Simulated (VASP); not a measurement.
# Electron bands of TiC

Khamrabaevite (TiC) (space group Fm3̄m, No. 225), a = 4.385 Å. The bands below were calculated in VASP with the PBE functional (15 × 15 × 15 k-points). Zero is the Fermi level.

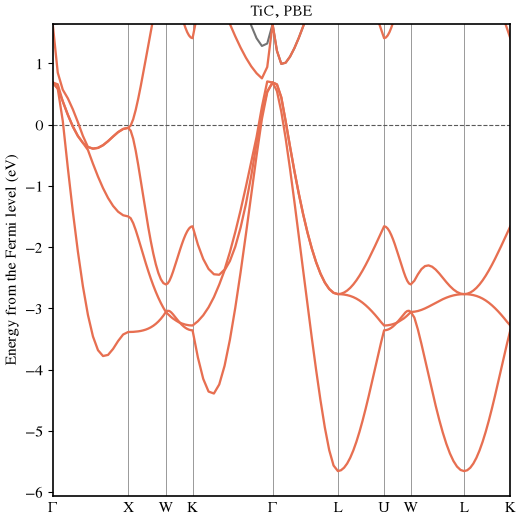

There is no gap: four bands pass through the Fermi level on the path. The lowest of them runs from −5.66 eV at L to 0.69 eV at Γ. Another, higher up, runs from −3.28 eV at K and U to 0.69 eV at Γ.

Cost of the run (VASP, SCF and bands, PBE, TiC, 2 atoms, k-mesh 15×15×15, cutoff 520 eV): 29 s of wall time on 2 MPI ranks of Intel Xeon Platinum 8259CL at 2.50GHz (Skylake/Cascade Lake), shared host.
